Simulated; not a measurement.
# The band structure of MoWS₄, by shell

MoWS₄ in the trigonal space group P3m1, a = 3.185 Å and c = 21.614 Å. Computed with LDA (a plane-wave cutoff of 420 eV and 12 × 12 × 2 k-points). The size of the dots shows how much of each state lies on each shell, as shares of the weight projected on atoms.

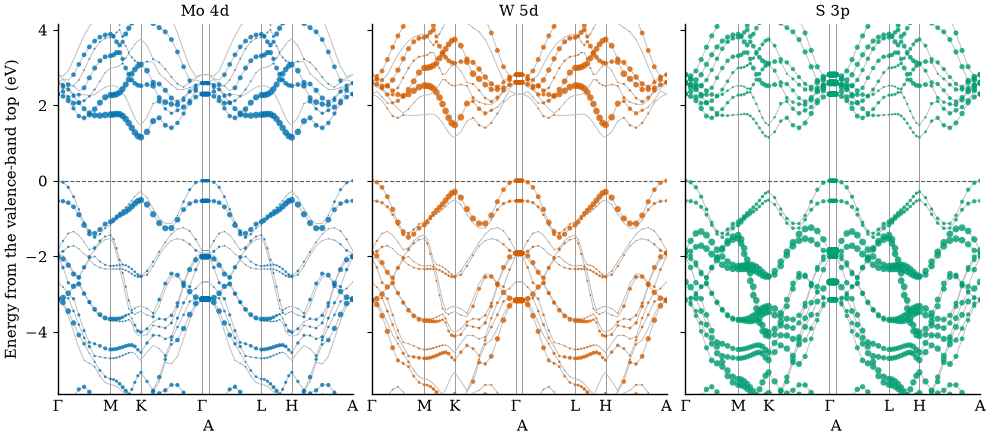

At the valence-band top, at Γ and A, 39 % of the weight lies on W 5d, 39 % on S 3p and 21 % on Mo 4d. At the conduction-band bottom, at K and H, 86 % of the weight lies on Mo 4d and 14 % on S 3p. On the lines shown, the highest filled state is at Γ and A, the lowest empty one at K and H. That makes an indirect gap of 1.15 eV. Vertical transitions start at 1.44 eV, at K and H. Gaps from LDA tend to fall short of measured ones, often by a third or more. Spin–orbit coupling is left out; with W in the crystal it would split and shift some of these bands, gaps included. Whether MoWS₄ takes this structure at room conditions isn't tested here.

Cost of the run (SCF and bands, LDA, MoWS4, 6 atoms, k-mesh 12×12×2, cutoff 420 eV): 28 s of wall time on 4 threads of Arm Neoverse V2, shared host.
